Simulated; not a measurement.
# SmIrF: a trial structure relaxed

The task: take a trial cell of SmIrF to zero force and stress.

Computed with an electronic-structure code (DFT PBE, scalar-relativistic, plane waves, PAW; 4f electrons in the core of a trivalent norm-conserving potential, unless a step's input says otherwise).

**1. The structure to begin with**

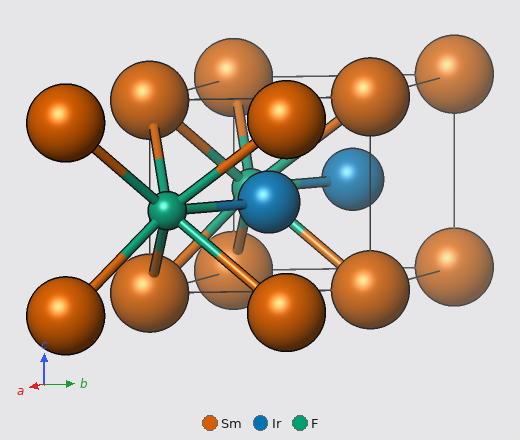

Start, viewed slightly off an axis; samarium orange, iridium blue, fluorine teal. 2×1×1 cells are drawn. Atoms on the faces are drawn again on the opposite ones.

Coordinates:

```cif
data_structure
_symmetry_space_group_name_H-M 'P-6m2'
_symmetry_Int_Tables_number 187
_cell_length_a 4.1263
_cell_length_b 4.1263
_cell_length_c 3.5935
_cell_angle_alpha 90.000
_cell_angle_beta 90.000
_cell_angle_gamma 120.000
_cell_volume 52.99
loop_
_atom_site_label
_atom_site_type_symbol
_atom_site_symmetry_multiplicity
_atom_site_Wyckoff_symbol
_atom_site_fract_x
_atom_site_fract_y
_atom_site_fract_z
_atom_site_occupancy
Sm1 Sm 1 a 0.00000 0.00000 0.00000 1
Ir1 Ir 1 d 0.33333 0.66667 0.50000 1
F1 F 1 f 0.66667 0.33333 0.50000 1
```

Recipe of the guess: species swapped into a database cell of HoCuGe (P-6m2, No. 187), with Sm on the Ho sites, Ir on the Cu sites and F on the Ge sites. Lengths come from tabulated atomic sizes and are only a guess.

**2. A first look at the guess**

input.yaml reads:

```yaml
crystal:
  lattice:
    - [4.12626729, 0.0, 0.0]
    - [-2.06313365, 3.5734523, 0.0]
    - [0.0, 0.0, 3.59347023]
  atoms:
    - { symbol: Sm, position: [0.0, 0.0, 0.0] }
    - { symbol: Ir, position: [0.33333333, 0.66666667, 0.5], spin: 1.0 }
    - { symbol: F, position: [0.66666667, 0.33333333, 0.5] }
basis:
  ecutwfc: 690
kpoints:
  mp_grid: { grid: [6, 6, 6] }
hamiltonian:
  xc: pbe
  pseudopotentials:
    kind: paw
    paw: { Sm: "pseudopotentials/pbe/nc/lanthanide_3plus/Sm.nc.paw" }
scf:
  occupations: { method: gaussian, width: 0.1 }
  lower_state_search: "off"
output:
  forces: true
  stress: true
  eigenvalues: true
  populations: true
magnetization:
  spin_polarized: true
```

Run with:

```
$ dft run input.yaml --threads 1 --pin off --max-ram 2560MiB --backend cpu --events-out ev --progress --plain --runs-dir out
```

What it wrote (excerpt; [...] marks lines left out):

```text
Warning: RAYON_NUM_THREADS=1 ignored (pool sized by the plan → 1); use --threads N
Sm: read from a norm-conserving record beside PAW files; such a site has no one-centre terms, and under a hybrid no exact exchange with its core (scaled_semilocal), whatever hamiltonian.pseudopotentials.frozen_core_exchange says
[...]
Pseudopotentials: kind: paw
Pseudopotential: Sm, nc, valence charge 11, recommended cutoff 680.284656 eV (normal), <dir>
Pseudopotential: Ir, paw, valence charge 17, recommended cutoff 420 eV (normal), Ir.paw
Pseudopotential: F, paw, valence charge 7, recommended cutoff 420 eV (normal), F.paw
Functional definition: PBE
[...]
Crystal: 3 atoms, lattice volume = 52.986 Å³
Basis set: ecut = 690 eV, 2193 PW (Γ), exchange–correlation on 72×72×64 points (8 copies of the dense FFT grid, shifted against one another)
[...]
WARN: the starting moments were not kept: the SCF closed with an absolute magnetisation of 3.6e-5 μB, where they sum to 1 μB in size (1 site). That is at most 0.1 of that sum. Measured as dr2_m measures the in/out step, that magnetisation stands 6.0e-10 eV from none, at or under the [...]
Free energy (F): -13833.501187 eV
[...]
E sigma→0 (E₀):  -13833.496150 eV
Entropy (-TS):   -0.010073 eV (-3.358 meV/atom)
Fermi energy:    14.123069 eV
[...]
--- Forces (eV/Å), atoms counted from 1 ---
  atom   1  Sm    -0.00000000     0.00000000     0.00000000
  atom   2  Ir     0.00000000     0.00000000     0.00000000
  atom   3  F     -0.00000000    -0.00000000     0.00000000
[...]
--- Stress (GPa, compression-positive) ---
        8.524060      -0.000000       0.000000
       -0.000000       8.524060       0.000000
        0.000000       0.000000      -6.386311
  P = ⅓ Tr σ = 3.5539 GPa (35.539 kbar)
--- Band table (eV; the first three rows and the last of 56) ---
[... band rows left out ...]
[...]
--- Löwdin populations: 3 sites ---
  site symbol       q [e]    m [muB]
     0     Sm     10.5971     0.0000
     1     Ir     16.8047    -0.0000
     2      F      7.4615     0.0000
  spilling = 0.003908 (of n_electrons = 35.000000)
```

Run time: 61 s. Hardware: 1 thread of AMD EPYC (Zen 3), shared host; peak memory 0.41 GiB.

By site:

| atom | Löwdin electrons |
| --- | --- |
| Sm1 | 10.60 |
| Ir2 | 16.80 |
| F3 | 7.46 |

Read-out: pressure 3.6 GPa, largest force 0.00 eV/Å, gap on this mesh none (metal). The relaxation goes to the converged mesh at once.

[end of part 1 of 3]
